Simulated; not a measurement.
# EuAgBi: which moments are parallel?

EuAgBi in the hexagonal space group P6₃/mmc. Collinear spins, LDA+U. Arrows show the moments; their direction in space is only a way to draw them. Other atoms are drawn small. Thin lines mark a cell that repeats in the calculation.

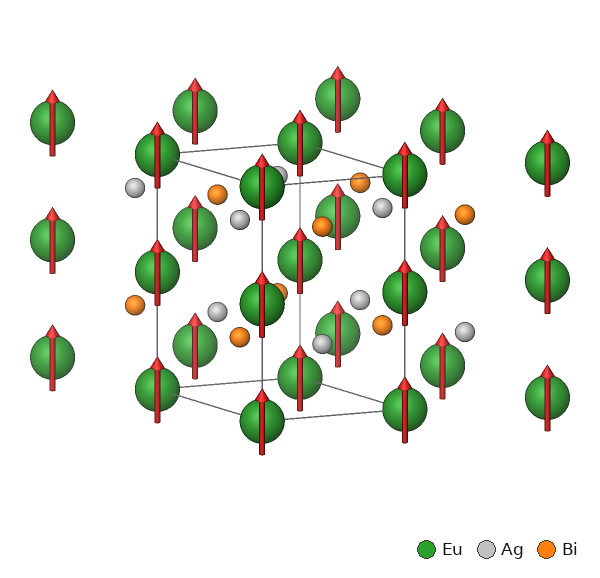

The Eu atoms carry 6.96 μB each, as the program attributes them to the atoms. All Eu moments point the same way: the order is ferromagnetic. One run doesn't tell whether another order has a lower energy.

Run time: 39 s on 4 threads of Arm Neoverse V1, shared host (SCF, LDA+U, spin-polarised, EuAgBi, 6 atoms, k-mesh 10×10×6, cutoff 420 eV).
